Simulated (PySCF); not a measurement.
**C2H− (SMILES [C-]#C): RPA@PBE/STO-3G**

What is the energy change on altering one bond length of C2H− at RPA@PBE/STO-3G? 

Program for the calculation: PySCF 2.14.0.

### 1 The structure to begin with

The species is C2H− (3 atoms), typed as a singlet with charge -1. As SMILES, `[C-]#C`. Geometry: relaxed at PBE0-D4/def2-TZVPD.

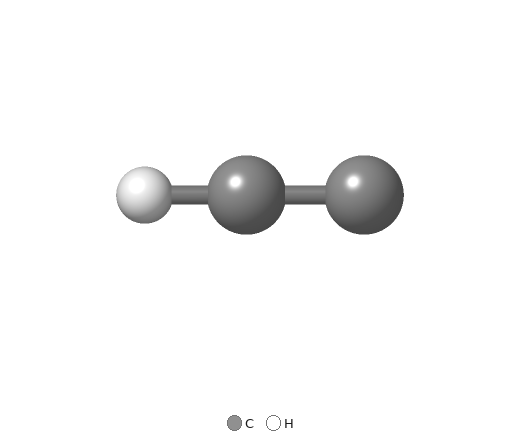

The structure, seen from a chosen angle (carbon grey, hydrogen white).

### 2 The energy at RPA@PBE/STO-3G

mol.xyz reads:

```xyz
3

C      0.629700     0.896400     0.445600
C     -0.029800    -0.042400    -0.020900
H     -0.599900    -0.854000    -0.424700
```

job.py reads:

```python
from pyscf import gto, dft
from pyscf.gw.rpa import RPA

mol = gto.M(
    atom='mol.xyz',
    charge=-1,
    verbose=3,
    max_memory=1860,
    basis='sto-3g',
)

ks = dft.RKS(mol, xc='pbe')
ks.grids.level = 5
ks.conv_tol = 1e-10
ks.kernel()
if not ks.converged:
    ks = ks.newton().run(ks.mo_coeff, ks.mo_occ)

rpa = RPA(ks, frozen=2)
rpa.kernel()
e_exx = ks.to_hf().energy_tot(ks.make_rdm1())
energy = e_exx + rpa.e_corr
print('E(%s) = %.9f' % ('PBE', energy))
```

Run with:

```sh
$ OMP_NUM_THREADS=1 python job.py
```

Output:

```text
converged SCF energy = -75.4759436472697
E(RPA) = -75.2707255366684  E_corr = -0.212408628355656  E_hf = -75.0583169083128
E(PBE) = -75.269078570
```

Run time: 2.2 s. Hardware: 1 thread of AMD EPYC 7R43 (Zen 3), shared host; peak memory 0.16 GiB.

### 3 The distorted shape, same level

run.py reads:

```python
from pyscf import gto, dft
from pyscf.gw.rpa import RPA

mol = gto.M(
    atom='''
C      0.914747     1.302196     0.647498
C      0.255247     0.363396     0.180998
H     -0.599900    -0.854000    -0.424700
''',
    max_memory=1860,
    verbose=4,
    charge=-1,
    basis='sto-3g',
)

mf = dft.RKS(mol)
mf.xc = 'pbe'
mf.conv_tol = 1e-10
mf.grids.level = 5
mf.kernel()
if not mf.converged:
    mf = mf.newton().run(mf.mo_coeff, mf.mo_occ)

rpa = RPA(mf, frozen=2)
rpa.kernel()
e_exx = mf.to_hf().energy_tot(mf.make_rdm1())
e_tot = e_exx + rpa.e_corr
print('E = %.10f Eh' % e_tot)
```

Run with:

```sh
$ OMP_NUM_THREADS=1 python run.py
```

Output:

```text
PySCF version 2.14.0

[INPUT] num. atoms = 3
[INPUT] num. electrons = 14
[INPUT] charge = -1
[INPUT] spin (= nelec alpha-beta = 2S) = 0
[INPUT] symmetry False subgroup None
[INPUT] Mole.unit = angstrom
[INPUT] Symbol           X                Y                Z      unit          X                Y                Z       unit  Magmom
[INPUT]  1 C      0.914747000000   1.302196000000   0.647498000000 AA    1.728621303268   2.460793800504   1.223593886204 Bohr   0.0
[INPUT]  2 C      0.255247000000   0.363396000000   0.180998000000 AA    0.482346924117   0.686718914762   0.342036649094 Bohr   0.0
[INPUT]  3 H     -0.599900000000  -0.854000000000  -0.424700000000 AA   -1.133646702127  -1.613826110379  -0.802566685103 Bohr   0.0

nuclear repulsion = 18.4744088635108
number of shells = 7
number of NR pGTOs = 33
number of NR cGTOs = 11
basis = sto-3g
ecp = {}

******** <class 'pyscf.dft.rks.RKS'> ********
method = RKS
initial guess = minao
damping factor = 0
level_shift factor = 0
DIIS = <class 'pyscf.scf.diis.CDIIS'>
diis_start_cycle = 1
diis_space = 8
diis_damp = 0
SCF conv_tol = 1e-10
SCF conv_tol_grad = None
SCF max_cycles = 50
direct_scf = True
direct_scf_tol = 1e-13
XC library pyscf.dft.libxc version 7.0.0
    S. Lehtola, C. Steigemann, M. J.T. Oliveira, and M. A.L. Marques.,  SoftwareX 7, 1–5 (2018)
XC functionals = pbe
    J. P. Perdew, K. Burke, and M. Ernzerhof.,  Phys. Rev. Lett. 77, 3865 (1996)
    J. P. Perdew, K. Burke, and M. Ernzerhof.,  Phys. Rev. Lett. 78, 1396 (1997)
    J. P. Perdew, K. Burke, and M. Ernzerhof.,  Phys. Rev. Lett. 77, 3865 (1996)
    J. P. Perdew, K. Burke, and M. Ernzerhof.,  Phys. Rev. Lett. 78, 1396 (1997)
radial grids:
    Treutler-Ahlrichs [JCP 102, 346 (1995); DOI:10.1063/1.469408] (M4) radial grids

becke partition: Becke, JCP 88, 2547 (1988); DOI:10.1063/1.454033
pruning grids: <function nwchem_prune>
grids dens level: 5
symmetrized grids: False
atomic radii adjust function: <function treutler_atomic_radii_adjust>
small_rho_cutoff = 0
Set gradient conv threshold to 1e-05
Initial guess from minao.
tot grids = 109496
init E= -75.5369163609201
  HOMO = -0.232701435968166  LUMO = 0.0183485452791681  gap/eV = 6.83142
cycle= 1 E= -75.2966821833263  delta_E= 0.24  |g|= 0.423  |ddm|= 2.49
  HOMO = 0.27923896869754  LUMO = 0.433488053233061  gap/eV = 4.19733
cycle= 2 E= -73.8216170208727  delta_E= 1.48  |g|= 1.93  |ddm|= 3.65
  HOMO = 0.268568242950961  LUMO = 0.40782358397668  gap/eV = 3.78933
cycle= 3 E= -75.3332716398875  delta_E= -1.51  |g|= 0.333  |ddm|= 2.91
  HOMO = 0.219388501850482  LUMO = 0.393884017642112  gap/eV = 4.74826
cycle= 4 E= -75.396695512718  delta_E= -0.0634  |g|= 0.0955  |ddm|= 0.932
  HOMO = 0.223196041651878  LUMO = 0.381238665968957  gap/eV = 4.30056
cycle= 5 E= -75.4023937291382  delta_E= -0.0057  |g|= 0.0163  |ddm|= 0.21
  HOMO = 0.222997660607953  LUMO = 0.380532439654634  gap/eV = 4.28674
cycle= 6 E= -75.4025208974198  delta_E= -0.000127  |g|= 0.00724  |ddm|= 0.0205
  HOMO = 0.223422185708519  LUMO = 0.380191261949586  gap/eV = 4.26590
cycle= 7 E= -75.402543648588  delta_E= -2.28e-05  |g|= 0.00214  |ddm|= 0.0112
  HOMO = 0.223596292800505  LUMO = 0.380110965483363  gap/eV = 4.25898
cycle= 8 E= -75.4025455145023  delta_E= -1.87e-06  |g|= 2.21e-05  |ddm|= 0.00375
  HOMO = 0.223598436285862  LUMO = 0.380110621781774  gap/eV = 4.25891
cycle= 9 E= -75.4025455146487  delta_E= -1.46e-10  |g|= 5.56e-06  |ddm|= 3.32e-05
  HOMO = 0.223598969890003  LUMO = 0.380110356611811  gap/eV = 4.25889
cycle= 10 E= -75.4025455146617  delta_E= -1.3e-11  |g|= 6.31e-08  |ddm|= 1.11e-05
  HOMO = 0.223598949513919  LUMO = 0.380110366219545  gap/eV = 4.25889
Extra cycle  E= -75.4025455146617  delta_E= -2.84e-14  |g|= 1.84e-07  |ddm|= 5.04e-07
converged SCF energy = -75.4025455146617

******** <class 'pyscf.gw.rpa.RPA'> ********
method = RPA
nocc = 5  nmo = 9
frozen orbitals = 2
mem_avail = 1687.67  mem_blk = 0.00  auxlen = 110

******** <class 'pyscf.df.df.DF'> ********
auxbasis = auxmol.basis = {'H': 'def2-svp-ri', 'C': 'def2-svp-ri'}
Lowest orbital energy difference:  1.5651e-01
E(RPA) = -75.1998768386977  E_corr = -0.268762442960967  E_hf = -74.9311143957367
E = -75.1982373116 Eh
```

It took 2.5 s on 1 thread of AMD EPYC 7R43 (Zen 3), shared host; peak memory 0.16 GiB.

### 4 Summary of results

At RPA@PBE/STO-3G, 2 core orbitals frozen:

| quantity | value |
| --- | --- |
| first shape: total energy | -75.26908 Eh |
| first shape: HOMO energy (PBE Kohn–Sham orbitals) | 7.47 eV |
| first shape: LUMO energy (PBE Kohn–Sham orbitals) | 15.17 eV |
| first shape: HOMO–LUMO gap (PBE Kohn–Sham orbitals) | 7.70 eV |
| first shape: RPA correlation energy (valence) | -212.4 mEh |
| distorted shape: total energy | -75.19824 Eh |
| distorted shape: HOMO energy (PBE Kohn–Sham orbitals) | 6.08 eV |
| distorted shape: LUMO energy (PBE Kohn–Sham orbitals) | 10.34 eV |
| distorted shape: HOMO–LUMO gap (PBE Kohn–Sham orbitals) | 4.26 eV |
| distorted shape: RPA correlation energy (valence) | -268.8 mEh |
| energy change with the C2–H3 bond stretched from 1.071 to 1.606 Å | 1.928 eV |

**Reading.** One bond (distorted shape) is far stretched, which a spin-restricted single reference describes badly; a broken-symmetry solution may lie lower. With the C2–H3 bond stretched from 1.071 to 1.606 Å the energy rises by 1.93 eV (186 kJ/mol). The first shape isn't relaxed at this level, so the change isn't measured from a minimum. A restricted reference can't describe the breaking bond well at this length. The HOMO of this anion lies above zero, so its frontier levels hang on the basis. Mulliken charges (first shape) of the mean-field density run from -0.50 on C1 to -0.05 on H3. The HOMO (first shape) lies at positive energy, 7.47 eV, as semi-local functionals often give for anions: the electron is unbound at this level or held by a compact basis; values depend on the basis. The HOMO (distorted shape) lies at positive energy, 6.08 eV, as semi-local functionals often give for anions: the electron is unbound at this level or held by a compact basis; values depend on the basis.
